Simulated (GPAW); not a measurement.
**A GW chain in GPAW: HgS (Cinnabar)**

Aim: the G0W0 gap of HgS (Cinnabar) on PBE, step by step.

Program: GPAW 26.7.0. Level of theory: PBE and many-body steps on it, plane waves. Results are calculated unless marked as measured.

### 1. The structure

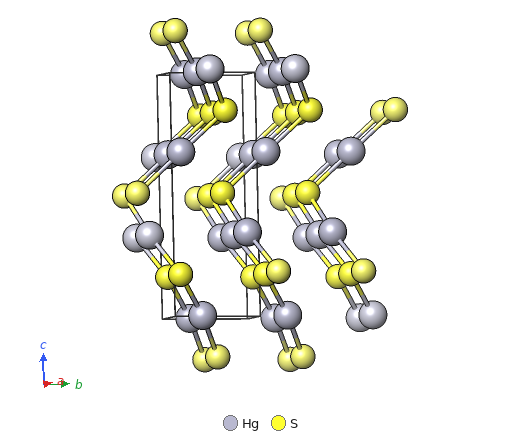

The cell as given, slightly off an axis (mercury light grey, sulfur yellow). 2×2×1 cells are drawn. Some periodic images of atoms are drawn too.

Coordinates:

```cif
data_structure
_symmetry_space_group_name_H-M 'P3_221'
_symmetry_Int_Tables_number 154
_cell_length_a 4.1450
_cell_length_b 4.1450
_cell_length_c 9.4960
_cell_angle_alpha 90.000
_cell_angle_beta 90.000
_cell_angle_gamma 120.000
_cell_volume 141.29
loop_
_atom_site_label
_atom_site_type_symbol
_atom_site_symmetry_multiplicity
_atom_site_Wyckoff_symbol
_atom_site_fract_x
_atom_site_fract_y
_atom_site_fract_z
_atom_site_occupancy
Hg1 Hg 3 a 0.71980 0.00000 0.66667 1
S1 S 3 b 0.48890 0.00000 0.16667 1
```

The cell and positions come from the Crystallography Open Database and are kept as given unless a step says otherwise. Spin-orbit coupling is left out unless a step names it.

### 2. Ground state

This step: GPAW 26.7.0; DFT, PBE, plane waves, PAW.

The ground-state density comes first.

The input, run.py:

```python
import json
import numpy as np
from gpaw.mpi import world
from ase import Atoms
from gpaw import GPAW, PW, FermiDirac

atoms = Atoms(['Hg', 'Hg', 'Hg', 'S', 'S', 'S'],
    cell=[[4.1450000000, 0.0000000000, 0.0000000000],
      [-2.0725000000, 3.5896752987, 0.0000000000],
      [0.0000000000, 0.0000000000, 9.4960000000]],
    scaled_positions=[[0.7198000000, 0.0000000000, 0.6666666667],
      [0.0000000000, 0.7198000000, 0.3333333333],
      [0.2802000000, 0.2802000000, 0.0000000000],
      [0.4889000000, 0.0000000000, 0.1666666667],
      [0.0000000000, 0.4889000000, 0.8333333333],
      [0.5111000000, 0.5111000000, 0.5000000000]],
    pbc=(True, True, True))
calc = GPAW(mode=PW(450),
    xc='PBE',
    kpts={'size': (6, 6, 4), 'gamma': True},
    occupations=FermiDirac(0.001),
    nbands=-9,
    convergence={'density': 1e-6, 'bands': -3},
    maxiter=100,
    txt='gs.txt')
atoms.calc = calc
res = {'energy': atoms.get_potential_energy()}
kpts = calc.get_ibz_k_points()
res['kpts'] = kpts
res['eigenvalues'] = [calc.get_eigenvalues(kpt=k) for k in range(len(kpts))]
res['n_electrons'] = calc.get_number_of_electrons()
calc.write('gs.gpw')

if world.rank == 0:
    with open('result.json', 'w') as f:
        json.dump(res, f, default=lambda x: x.tolist())
```

On the command line:

```sh
$ mpirun -n 4 gpaw python run.py
```

Numbers of over 12 decimals in the logs are rounded to 6 here.

The program printed:

```text
__  _  _
 | _ |_)|_||  |
 |__||  | ||/\| - 26.7.0

Input parameters:
  mode=PW(ecut=450.000000),
  convergence={'density': 1e-06, 'bands': -3},
  kpts=MonkhorstPack(size=(6, 6, 4), gamma=True),
  maxiter=100,
  nbands=-9,
  occupations=Occupations(name='fermi-dirac', width=0.001, fixmagmom=False),
  xc=XC(name='PBE')
  [... matrices ...]
Diagonalizing LCAO Hamiltonian
Converting LCAO to pw mode

         S

                  Hg
               S

         Hg

                S

             Hg

Atoms  # Å, Bohr magnetons
|   | symbol |         x |        y |        z |    initial magnetic moments |
| 0 |     Hg |  2.983571 | 0.000000 | 6.330667 | ( 0.0000,  0.0000,  0.0000) |
| 1 |     Hg | -1.491785 | 2.583848 | 3.165333 | ( 0.0000,  0.0000,  0.0000) |
| 2 |     Hg |  0.580714 | 1.005827 | 0.000000 | ( 0.0000,  0.0000,  0.0000) |
| 3 |      S |  2.026490 | 0.000000 | 1.582667 | ( 0.0000,  0.0000,  0.0000) |
| 4 |      S | -1.013245 | 1.754992 | 7.913333 | ( 0.0000,  0.0000,  0.0000) |
| 5 |      S |  1.059255 | 1.834683 | 4.748000 | ( 0.0000,  0.0000,  0.0000) |

Unit cell  # Å
| periodic |         x |        y |        z |  lengths |     angles |
|      yes |  4.145000 | 0.000000 | 0.000000 | 4.145000 |  90.000000 |
|      yes | -2.072500 | 3.589675 | 0.000000 | 4.145000 |  90.000000 |
|      yes |  0.000000 | 0.000000 | 9.496000 | 9.496000 | 120.000000 |

Number of symmetries: 2
Symmetry operations  # r_c * U_cc + t_c -> r_c
|   | kind |            matrix            |
| 0 |  E   |  1, 0, 0,  0, 1, 0,  0, 0, 1 |
| 1 |  C2  |  0, 1, 0,  1, 0, 0,  0, 0,-1 |

BZ-sampling:
  Number of BZ points: 144
  Number of IBZ points: 47

  Monkhorst-Pack size: [6, 6, 4]
  Monkhorst-Pack shift: [0.083333, 0.083333, 0.125]

K-points  # in reciprocal-cell coordinates
|     |                                coordinates |     weight |
|   0 | (  0.00000000,   0.00000000,   0.00000000) | 0.00694444 |
|   1 | (  0.00000000,   0.00000000,   0.25000000) | 0.01388889 |
|   2 | (  0.00000000,   0.00000000,   0.50000000) | 0.00694444 |
|   3 | (  0.16666667,  -0.16666667,  -0.25000000) | 0.01388889 |
|   4 | (  0.16666667,  -0.16666667,   0.00000000) | 0.01388889 |
|   5 | (  0.16666667,  -0.16666667,   0.25000000) | 0.01388889 |
|   6 | (  0.16666667,  -0.16666667,   0.50000000) | 0.01388889 |
|   7 | (  0.16666667,   0.00000000,  -0.25000000) | 0.02777778 |
|   8 | (  0.16666667,   0.00000000,   0.00000000) | 0.02777778 |
|   9 | (  0.16666667,   0.00000000,   0.25000000) | 0.02777778 |
| ... |                                            |            |
|  46 | (  0.50000000,   0.50000000,   0.50000000) | 0.00694444 |

Plane wave coefficients: 3087
Cutoff: 450.000000 eV

Spin-components: 1 (collinear spins)
Bands:           45
Projectors:      33
Spin-degeneracy: 2
Datatype:        complex128

  Storage: CPU
  Wave functions: 103_245_840 bytes (25_811_460 per core)
  Projectors: 59_653_152 bytes (14_913_288 per core)
  [... matrices ...]
Parallelization:
  kpt:    4
  domain: 1
  band:   1

Density:
  Valence electrons: 72.0
  Components: 1
  Grid points: [21 21 48]
  Charge: 0.0  # |e|

Potential:
  Grid points: [21 21 48]

species:
  Hg:
    name:    Mercury
    Z:       80.0
    valence: 18
    core:    62
    charge:  0.0  # [|e|]
    compensation charges:
      type: gauss
      rc: 0.41  # [Å]
      lmax: 2
    cutoffs:
      filter: 2.17  # [Å]
      core: 2.06  # [Å]
    projectors
    | kind |    occ | energy [eV] | rcut [Å] |
    |   6s |  2.000 |      -6.783 |    1.307 |
    |   5p |  6.000 |     -66.572 |    1.291 |
    |   6p |  0.000 |      -1.056 |    1.291 |
    |   5d | 10.000 |      -9.891 |    1.302 |
    |    s |        |      20.429 |    1.307 |
    |    d |        |      17.320 |    1.302 |

    Using partial waves for Hg as LCAO basis

  S:
    name:    Sulfur
    Z:       16.0
    valence: 6
    core:    10
    charge:  0.0  # [|e|]
    compensation charges:
      type: gauss
      rc: 0.24  # [Å]
      lmax: 2
    cutoffs:
      filter: 1.77  # [Å]
      core: 1.66  # [Å]
    projectors
    | kind |    occ | energy [eV] | rcut [Å] |
    |   3s |  2.000 |     -17.254 |    0.974 |
    |   3p |  4.000 |      -7.008 |    0.979 |
    |    s |        |       9.957 |    0.974 |
    |    p |        |      20.203 |    0.979 |
    |    d |        |       0.000 |    0.900 |

    Using partial waves for S as LCAO basis

Reference energy: -1632040.195875  # eV

eigensolver:
  PPCG
  Converge bands: -3
  niter=2

density mixing:
  MSR1-Mixer
  Pratt-step length: 0.05
  Maximum mixing coefficient: 0.75
  Old densities: 10
  SVD Regularization: 0.005
  Good broyden scale: 1.0
  Trust region scale: 1.0
  Backstep threshold: 4.0
  History deletion threshold: 6.0
  Fourier metric: weight=20.0, sigma=0.015

occupation numbers:
  Fermi-Dirac:
    width: 0.0010  # eV

poisson solver:
  ecut: 3600.000000  # eV

xc functional:
  name: PBE with 2 nearest neighbor stencil

Initialization done in: 2.727 s

convergence criteria:
- Maximum integral of absolute [dens]ity change: 1e-06 electrons / valence electron
- Maximum [total energy] change in last 3 cyles: 0.0005 eV / valence electron
- Maximum integral of absolute [eigenst]ate change: 4e-08 eV^2 / valence electron
maximum number of iterations: 100

SCF iterations
|iter     |     time |      energy | eigst |  dens |
|iter:   1|  |  -17.128210 | +0.45 |       |
|iter:   2|  |  -16.821076 | -0.63 | -1.27 |
|iter:   3|  |  -15.735833 | -0.93 | -1.32 |
|iter:   4|  |  -15.753724 | -1.90 | -1.75 |
|iter:   5|  |  -15.775038 | -2.38 | -2.14 |
|iter:   6|  |  -15.778259c| -3.12 | -2.89 |
|iter:   7|  |  -15.778425c| -3.56 | -3.36 |
|iter:   8|  |  -15.778477c| -4.18 | -3.51 |
|iter:   9|  |  -15.778490c| -5.00 | -4.17 |
|iter:  10|  |  -15.778491c| -5.71 | -4.68 |
|iter:  11|  |  -15.778491c| -6.49 | -5.07 |
|iter:  12|  |  -15.778491c| -7.23 | -5.52 |
|iter:  13|  |  -15.778491c| -7.52c| -5.95 |
|iter:  14|  |  -15.778491c| -7.83c| -6.46c|

Converged in 14 steps
SCF loop duration: 28.429 s (2.031 s/step)
Energy contributions relative to reference atoms: (reference = -1632040.195875)
  [... matrices ...]
Energy contributions:
  Kinetic:          86.773155
  Coulomb:         -71.720275
  Zero:             -6.335473
  External:          0.000000
  Xc:              -24.495899
  Entropy:          -0.000000
  Spinorbit:         0.000000
  ----------------------------
  Free energy:     -15.778491
  Extrapolated:    -15.778491

dipole moment: (-13.823009, -23.942153, -32.846348)  # |e|*Ang

Fermi level: 5.239
Eigenvalues  # (at kpt = [0.000, 0.000, 0.000])
| band index |      eig [eV] | occ [0-2] |
|          0 |       -58.169 |     2.000 |
|        ... |               |           |
|         28 |         0.641 |     2.000 |
|         29 |         2.904 |     2.000 |
|         30 |         3.342 |     2.000 |
|         31 |         3.342 |     2.000 |
|         32 |         3.440 |     2.000 |
|         33 |         4.411 |     2.000 |
|         34 |         4.734 |     2.000 |
|         35 |         4.734 |     2.000 |
|         36 |         6.205 |     0.000 |
[...]
|         40 |         9.748 |     0.000 |
|         41 |        10.420 |     0.000 |
|         42 |        11.389 |     0.000 |
|         43 |        11.389 |     0.000 |
|         44 |        12.358 |     0.000 |

Gap: 1.436 eV
Transition (v -> c):
  (s=0, k=1, n=35, [0.00, 0.00, 0.25]) -> (s=0, k=0, n=36, [0.00, 0.00, 0.00])
Direct/indirect transitions are different
Direct gap: 1.470 eV
Transition at: (s=0, k=0, n=35, [0.00, 0.00, 0.00])
# Writing to gs.gpw (mode='')
  [... matrices ...]
```

The job ended after 33 s (4 MPI ranks of Intel Xeon Platinum 8488C (Sapphire Rapids), shared host; peak memory 0.9 GiB).

Numbers from this step:

```
total energy               : -15.78 eV
gap                        : 1.436 eV
k of the valence top       : 0, 0, 0.25
k of the conduction bottom : 0, 0, 0
least direct gap           : 1.470 eV
```

The gap is indirect, with the least direct gap 0.03 eV higher.

### 3. Bands along the symmetry lines

Levels along a band path, at the cheap level, show where the edges lie and whether the meshes to come will hold them.

The input, run.py:

```python
import json
import numpy as np
from gpaw.mpi import world
from gpaw import GPAW

path = [[0.000000, 0.000000, 0.000000],
    [0.062500, 0.000000, 0.000000],
    [0.125000, 0.000000, 0.000000],
    [0.187500, 0.000000, 0.000000],
    [0.250000, 0.000000, 0.000000],
    [0.312500, 0.000000, 0.000000],
    [0.375000, 0.000000, 0.000000],
    [0.437500, 0.000000, 0.000000],
    [0.500000, 0.000000, 0.000000],
    [0.479167, 0.041667, 0.000000],
    [0.458333, 0.083333, 0.000000],
    [0.437500, 0.125000, 0.000000],
    [0.416667, 0.166667, 0.000000],
    [0.395833, 0.208333, 0.000000],
    [0.375000, 0.250000, 0.000000],
    [0.354167, 0.291667, 0.000000],
    [0.333333, 0.333333, 0.000000],
    [0.291667, 0.291667, 0.000000],
    [0.250000, 0.250000, 0.000000],
    [0.208333, 0.208333, 0.000000],
    [0.166667, 0.166667, 0.000000],
    [0.125000, 0.125000, 0.000000],
    [0.083333, 0.083333, 0.000000],
    [0.041667, 0.041667, 0.000000],
    [0.000000, 0.000000, 0.000000],
    [0.000000, 0.000000, 0.062500],
    [0.000000, 0.000000, 0.125000],
    [0.000000, 0.000000, 0.187500],
    [0.000000, 0.000000, 0.250000],
    [0.000000, 0.000000, 0.312500],
    [0.000000, 0.000000, 0.375000],
    [0.000000, 0.000000, 0.437500],
    [0.000000, 0.000000, 0.500000],
    [0.062500, 0.000000, 0.500000],
    [0.125000, 0.000000, 0.500000],
    [0.187500, 0.000000, 0.500000],
    [0.250000, 0.000000, 0.500000],
    [0.312500, 0.000000, 0.500000],
    [0.375000, 0.000000, 0.500000],
    [0.437500, 0.000000, 0.500000],
    [0.500000, 0.000000, 0.500000],
    [0.479167, 0.041667, 0.500000],
    [0.458333, 0.083333, 0.500000],
    [0.437500, 0.125000, 0.500000],
    [0.416667, 0.166667, 0.500000],
    [0.395833, 0.208333, 0.500000],
    [0.375000, 0.250000, 0.500000],
    [0.354167, 0.291667, 0.500000],
    [0.333333, 0.333333, 0.500000],
    [0.291667, 0.291667, 0.500000],
    [0.250000, 0.250000, 0.500000],
    [0.208333, 0.208333, 0.500000],
    [0.166667, 0.166667, 0.500000],
    [0.125000, 0.125000, 0.500000],
    [0.083333, 0.083333, 0.500000],
    [0.041667, 0.041667, 0.500000],
    [0.000000, 0.000000, 0.500000],
    [0.500000, 0.000000, 0.500000],
    [0.500000, 0.000000, 0.437500],
    [0.500000, 0.000000, 0.375000],
    [0.500000, 0.000000, 0.312500],
    [0.500000, 0.000000, 0.250000],
    [0.500000, 0.000000, 0.187500],
    [0.500000, 0.000000, 0.125000],
    [0.500000, 0.000000, 0.062500],
    [0.500000, 0.000000, 0.000000],
    [0.333333, 0.333333, 0.500000],
    [0.333333, 0.333333, 0.437500],
    [0.333333, 0.333333, 0.375000],
    [0.333333, 0.333333, 0.312500],
    [0.333333, 0.333333, 0.250000],
    [0.333333, 0.333333, 0.187500],
    [0.333333, 0.333333, 0.125000],
    [0.333333, 0.333333, 0.062500],
    [0.333333, 0.333333, 0.000000]]
calc = GPAW('gs.gpw').fixed_density(kpts=path,
    symmetry='off',
    nbands=46,
    convergence={'bands': 42},
    txt='bands.txt')
res = {}
kpts = calc.get_ibz_k_points()
res['kpts'] = kpts
res['eigenvalues'] = [calc.get_eigenvalues(kpt=k) for k in range(len(kpts))]
res['n_electrons'] = calc.get_number_of_electrons()

if world.rank == 0:
    with open('result.json', 'w') as f:
        json.dump(res, f, default=lambda x: x.tolist())
```

On the command line:

```sh
$ mpirun -n 4 gpaw python run.py
```

The program printed:

```text
Diagonalizing LCAO Hamiltonian
Converting LCAO to pw mode
convergence criteria:
- Maximum integral of absolute [eigenst]ate change: 4e-08 eV^2 / valence electron
maximum number of iterations: 100

SCF iterations
|iter     |     time |      energy | eigst |  dens |
|iter:   1|  |             | +0.46 |       |
|iter:   2|  |             | -0.66 |       |
|iter:   3|  |             | -1.79 |       |
[...]
|iter:  12|  |             | -6.26 |       |
|iter:  13|  |             | -6.65 |       |
|iter:  14|  |             | -7.49c|       |
SCF steps: 14
  __  _  _
 | _ |_)|_||  |
 |__||  | ||/\| - 26.7.0

Input parameters:
  mode=PW(ecut=450.000000),
  convergence={'bands': 42},
  gpts=array([21, 21, 48]),
  kpts=KPoints(kpts=array([[0.      , 0.      , 0.      ],
         [0.0625  , 0.      , 0.      ],
         [0.125   , 0.      , 0.      ],
         [0.1875  , 0.      , 0.      ],
[...]
[0.479167, 0.041667, 0.      ],
         [0.458333, 0.083333, 0.      ],
[...]
[0.416667, 0.166667, 0.      ],
[...]
[0.5     , 0.      , 0.0625  ],
         [0.5     , 0.      , 0.      ],
[...]
[0.333333, 0.333333, 0.125   ],
         [0.333333, 0.333333, 0.0625  ],
         [0.333333, 0.333333, 0.      ]])),
  maxiter=100,
  nbands=46,
  occupations=Occupations(name='fermi-dirac', width=0.001, fixmagmom=False),
  parallel={},
  symmetry=Symmetry(point_group=False, time_reversal=False),
  xc=XC(name='PBE')
  [... matrices ...]
timing:  # [seconds]
  Total: 0.032  # ━━━━━━━━━━━━━━━━━━━━━━━━━━━━━━━━━━━━━━━━━━━━━━━━━━━━━━━━━━━
```

The job ended after 46 s (4 MPI ranks; peak memory 1.1 GiB).

This step gave:

```
gap                        : 1.436 eV
k of the valence top       : 0, 0, 0.3125
k of the conduction bottom : 0, 0, 0
least direct gap           : 1.470 eV
```

The gap is 1.436 eV, as in the run before at this level.

The electronic bands at the labelled points (eV, zero at the top of the highest filled band):

```tsv
point	band 33	band 34	band 35	band 36	band 37	band 38	band 39	band 40
Γ	-1.33	-0.36	-0.03	-0.03	1.44	3.37	3.37	4.98
M	-2.03	-1.11	-0.75	-0.66	1.81	3.07	3.09	3.41
K	-2.63	-1.35	-0.82	-0.82	2.52	2.84	2.84	5.60
Γ	-1.33	-0.36	-0.03	-0.03	1.44	3.37	3.37	4.98
A	-1.30	-0.10	-0.04	-0.04	2.38	2.38	3.00	4.92
L	-1.79	-1.74	-0.73	-0.69	2.09	2.75	3.15	4.11
H	-2.05	-1.98	-1.98	-0.57	2.79	3.47	3.47	4.94
A	-1.30	-0.10	-0.04	-0.04	2.38	2.38	3.00	4.92
jump to L	-1.79	-1.74	-0.73	-0.69	2.09	2.75	3.15	4.11
M	-2.03	-1.11	-0.75	-0.66	1.81	3.07	3.09	3.41
jump to H	-2.05	-1.98	-1.98	-0.57	2.79	3.47	3.47	4.94
K	-2.63	-1.35	-0.82	-0.82	2.52	2.84	2.84	5.60
```

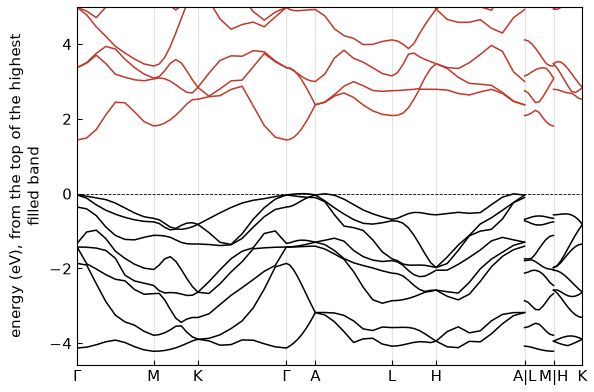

Electronic bands along the path; lines of filled and empty bands in two colours.

### 4. Empty states on the mesh, 3×3×2 mesh, 123 bands

The sums over transitions need many empty states on a uniform mesh; this step solves for them.

The input, run.py:

```python
import json
import numpy as np
from gpaw.mpi import world
from gpaw import GPAW

calc = GPAW('gs.gpw').fixed_density(kpts={'size': (3, 3, 2), 'gamma': True},
    nbands=143,
    convergence={'bands': 123},
    txt='nscf.txt')
calc.write('full.gpw', mode='all')
res = {}
kpts = calc.get_ibz_k_points()
res['kpts'] = kpts
res['eigenvalues'] = [calc.get_eigenvalues(kpt=k) for k in range(len(kpts))]
res['n_electrons'] = calc.get_number_of_electrons()

if world.rank == 0:
    with open('result.json', 'w') as f:
        json.dump(res, f, default=lambda x: x.tolist())
```

On the command line:

```sh
$ mpirun -n 4 gpaw python run.py
```

The program printed:

```text
Diagonalizing LCAO Hamiltonian
Converting LCAO to pw mode
convergence criteria:
- Maximum integral of absolute [eigenst]ate change: 4e-08 eV^2 / valence electron
maximum number of iterations: 100

SCF iterations
|iter     |     time |      energy | eigst |  dens |
|iter:   1|  |             | +3.53 |       |
|iter:   2|  |             | +2.26 |       |
|iter:   3|  |             | +1.15 |       |
[...]
|iter:  12|  |             | -6.75 |       |
|iter:  13|  |             | -7.33 |       |
|iter:  14|  |             | -7.78c|       |
SCF steps: 14
  __  _  _
 | _ |_)|_||  |
 |__||  | ||/\| - 26.7.0

Input parameters:
  mode=PW(ecut=450.000000),
  convergence={'bands': 123},
  gpts=array([21, 21, 48]),
  kpts=MonkhorstPack(size=(3, 3, 2), gamma=True),
  maxiter=100,
  nbands=143,
  occupations=Occupations(name='fermi-dirac', width=0.001, fixmagmom=False),
  parallel={},
  xc=XC(name='PBE')
# Writing to full.gpw (mode='all')
  [... matrices ...]

timing:  # [seconds]
  Total: 0.060  # ━━━━━━━━━━━━━━━━━━━━━━━━━━━━━━━━━━━━━━━━━━━━━━━━━━━━━━━━━━━
```

Run time: 23 s. Hardware: 4 MPI ranks; peak memory 0.96 GiB.

This step gave:

| Item | Value |
| --- | --- |
| gap | 1.470 eV |
| k of the valence top | 0, 0, 0 |
| k of the conduction bottom | 0, 0, 0 |
| least direct gap | 1.470 eV |
| k points computed | 8 |
| lowest point of the top converged band, above the valence top | 36.53 eV |

On this mesh the gap is 1.470 eV. The earlier step found 1.436 eV, so this mesh misses an edge.

(Continued in part 2 of 2.)

[Paths, hosts, dates, memory and timing lines, banners, echoed tables and standing remarks are left out of the program output.]

[Logs are printed without paths, hosts, clocks, repeated set-up lines and the standing remarks that a program may print on its own settings, such as how far it seeks lower states.]

[Runs of the session that timed out or met a known fault of the program may be left out.]

[Hosts, paths, dates, database ids (printed as entryN), source tags and the programs' standing remarks are cut or masked in the printed files.]
